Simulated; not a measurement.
# BN: 7 runs along one coordinate

System: BN (4 atoms in the cell).
Method: DFT LDA, scalar-relativistic, plane waves, PAW, PAW set soft_1, no spin polarisation.

The 7 runs differ only in the geometry, by a strain of the cell at fixed fractional positions. Against run 4, the strain is εxx = −0.5 η, εyy = −0.5 η and εzz = η. The structure derives from an entry of the Crystallography Open Database.

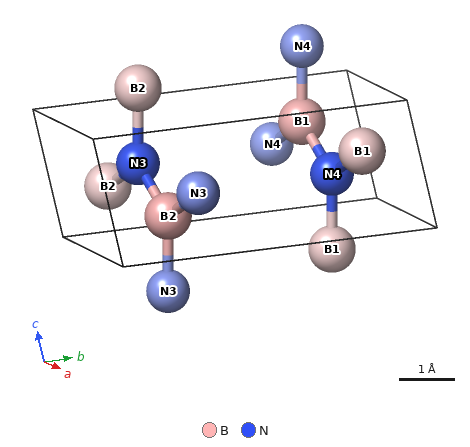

Figure 1. The structure of run 4 (ball-and-stick view of the cell of the calculation, set on other vectors, seen slightly off an axis; neighbours outside the cell are drawn fainter; atoms are numbered from 1 in the order of the input).

### Input of run 4
```yaml
crystal:
  lattice:
    - [2.4883517136, 0.0, 0.0]
    - [-1.2441758568, 2.1549757975, 0.0]
    - [0.0, 0.0, 6.4952714786]
  atoms:
    - { symbol: B, position: [0.2178753784, 0.6666666667, 0.25] }
    - { symbol: B, position: [0.7821246216, 0.3333333333, 0.75] }
    - { symbol: "N", position: [0.4486411424, 0.6666666667, 0.75] }
    - { symbol: "N", position: [0.5513588576, 0.3333333333, 0.25] }
basis:
  ecutwfc: 520.0
kpoints:
  mp_grid: { grid: [12, 12, 4] }
hamiltonian:
  xc: lda
  pseudopotentials: { kind: paw, paw: { folder: soft_1 } }
scf:
  occupations: { method: gaussian, width: 0.05 }
output:
  forces: true
  stress: true
  eigenvalues: true
```

Command:
```bash
dft run input.yaml --threads 1 --pin off --max-ram 2048MiB --backend cpu --events-out ev --progress --plain --runs-dir out
```

Run 2 differs from it as follows:
```diff
-    - [2.4883517136, 0.0, 0.0]
-    - [-1.2441758568, 2.1549757975, 0.0]
-    - [0.0, 0.0, 6.4952714786]
+    - [2.5464547261, 0.0, 0.0]
+    - [-1.273227363, 2.2052944824, 0.0]
+    - [0.0, 0.0, 6.1919423005]
```

### Results, with one run withheld

| run | strain parameter η (%) | free energy per atom, from the lowest run given (meV) | pressure (GPa) | gap on the mesh (eV) |
| --- | --- | --- | --- | --- |
| 1 | −7.0000 | 79.34 | −22.86 | 2.37 |
| 2 | −4.6700 | ? | ? | ? |
| 3 | −2.3300 | 9.96 | −8.21 | 2.93 |
| 4 | 0.0000 | 0.00 | 0.05 | 3.19 |
| 5 | 2.3300 | 7.94 | 8.99 | 3.43 |
| 6 | 4.6700 | 35.22 | 18.67 | 3.61 |
| 7 | 7.0000 | 83.10 | 29.08 | 3.78 |

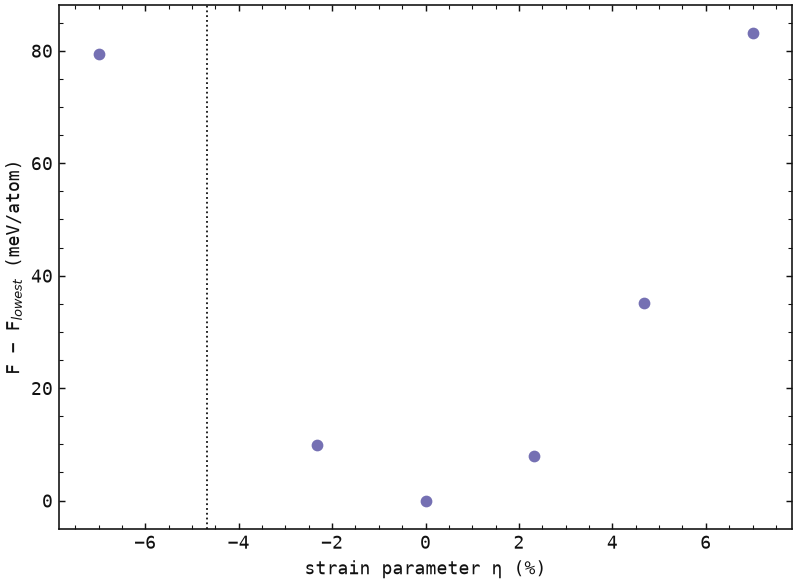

Figure 2. Free energy per atom of the runs given; the dotted line marks run 2.

What should run 2 give?

A cubic polynomial in the coordinate, fitted to the 6 runs given, misses them by at most 0.06 meV per atom. With x = η − 0.7783, it reads F = 0.54798 + 2.0725 x + 1.6966 x² + 0.01645 x³ (meV per atom). At run 2 it gives 36.96 meV per atom, and the run itself gives 36.82. The fit has its minimum at η = 0.1620 %. The gap on the mesh goes, without turning, from 2.37 eV in run 1 to 3.78 eV in run 7; run 2 has 2.65 eV. These are gaps of this functional on this mesh, which can miss the band edges; they aren't the measured gap.

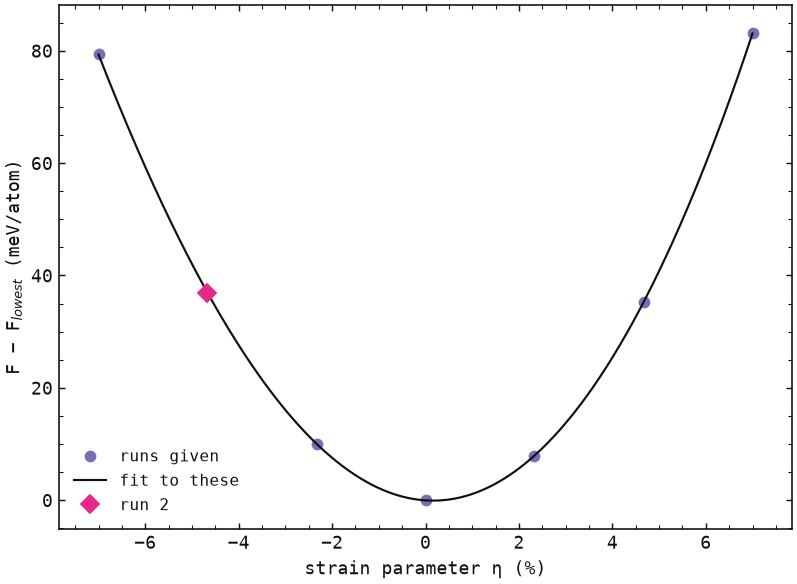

Figure 3. The fit and the withheld run.

### Output, shortened to warnings, some set-up lines, iterations and results (run 2)
```
Warning: [file] the record states the generating functional pbe (its physics header spells it `PBE`), which answers neither for hamiltonian.xc's functional nor for the lda family's — results may be inconsistent (PPs are generated against a specific XC)
Warning: [file] the record states the generating functional pbe (its physics header spells it `PBE`), which answers neither for hamiltonian.xc's functional nor for the lda family's — results may be inconsistent (PPs are generated against a specific XC)
Basis set: ecut = 520 eV, 947 PW (Γ)
Symmetry: 4 space group operations
k-points: 222 of 576
Initial density: superposition of atomic densities (chi_scale 0.1, normalization cell, long waves kept (reshape's long-wave potential 0.00 eV rms))
[...]
SCF iter   1: F=—  HF=-1054.953211 eV  |F-HF|=—  |Δ(HF+E_count)|=         —  Δρ=1.39e-1  dr2=6.53e0  ethr=3.10e-3  ⟨swp⟩=5.3  Hψ=14617  notcnv=0
SCF iter   2: F=—  HF=-1052.857609 eV  |F-HF|=—  |Δ(HF+E_count)|=    2.10e0  Δρ=7.08e-2  dr2=9.84e-1  ethr=3.10e-3  ⟨swp⟩=3.0  Hψ=7983  notcnv=0
SCF iter   3: F=—  HF=-1052.581045 eV  |F-HF|=—  |Δ(HF+E_count)|=   2.77e-1  Δρ=2.50e-2  dr2=1.06e-1  ethr=3.10e-3  ⟨swp⟩=2.4  Hψ=5796  notcnv=0
SCF iter   4: F=—  HF=-1052.548918 eV  |F-HF|=—  |Δ(HF+E_count)|=   3.21e-2  Δρ=2.39e-3  dr2=7.73e-4  ethr=6.62e-4  ⟨swp⟩=3.0  Hψ=5835  notcnv=0
SCF iter   5: F=—  HF=-1052.549007 eV  |F-HF|=—  |Δ(HF+E_count)|=   8.86e-5  Δρ=2.35e-4  dr2=7.10e-6  ethr=4.83e-6  ⟨swp⟩=1.4  Hψ=3469  notcnv=0
SCF iter   6: F=—  HF=-1052.549010 eV  |F-HF|=—  |Δ(HF+E_count)|=   2.84e-6  Δρ=2.82e-5  dr2=1.01e-7  ethr=4.44e-8  ⟨swp⟩=2.2  Hψ=4114  notcnv=0
SCF iter   7: F=-1052.549010 eV  HF=-1052.549010 eV  |F-HF|=4.72e-9  |Δ(HF+E_count)|=   2.88e-9  Δρ=7.03e-6  dr2=8.68e-9  ethr=6.25e-10  ⟨swp⟩=5.0  Hψ=12132  notcnv=0
SCF 1 converged in 7 iterations: F = -1052.549010 eV  dr2 = 8.68e-9
SCF converged after 7 iterations
Free energy (F): -1052.549010 eV
Harris-Foulkes:  -1052.549010 eV  (|F-HF|=4.72e-9)
Internal energy: -1052.549010 eV  (E = F + TS)
E sigma→0 (E₀):  -1052.549010 eV
Fermi energy:    6.649637 eV
--- Per-component energies (eV) ---
  E_band       = -32.348076
  E_kinetic    = 357.091102
  E_local      = -586.719042  (includes V_loc(G=0)·N_el)
  E_nonlocal   = 89.548982
  E_hartree    = 190.726664
  E_xc         = -180.598717
  E_vxc        = -223.865493  (∫ρ·V_xc dr)
  E_paw        = -383.245258  (= ΣΔE_a)
  E_vpaw       = -49.855445  (= ΣTr[D̂ρ^β])
  E_aug_tail   = -0.000079  (compensation charges beyond the density's cutoff)
  E_ewald      = -539.604417
  E_core_change = 0.251757  (= ΣΔE_core)
  E_smearing   = -0.000000  (= −TS)
  E_closure    = -0.000000  (closes the sum)
  Σ components = -1052.549010   (vs F -1052.549010, Δ=0.00e0)
--- Forces (eV/Å), atoms counted from 1 ---
  atom   1  B      0.02943359     0.03095488     0.00000000
  atom   2  B     -0.02943359    -0.03095488     0.00000000
  atom   3  N     -0.04932342     0.08253139     0.00000000
  atom   4  N      0.04932342    -0.08253139     0.00000000
  max |Σ_I F_I| component: 6.94e-18 eV/Å
--- Stress (GPa, compression-positive) ---
      -25.177836      -0.652138       0.000000
       -0.652138     -25.182684       0.000000
        0.000000       0.000000       2.792466
  P = ⅓ Tr σ = -15.8560 GPa (-158.560 kbar)
```

The program warns: the PAW datasets were made with another functional.

Cost: 7 timed runs behind this (LDA single point; inputs of 4 atoms) needed 13 to 16 s of wall time each (median 15 s), on one thread of Arm Neoverse N1. The hosts were shared with other jobs. The program was a development build.
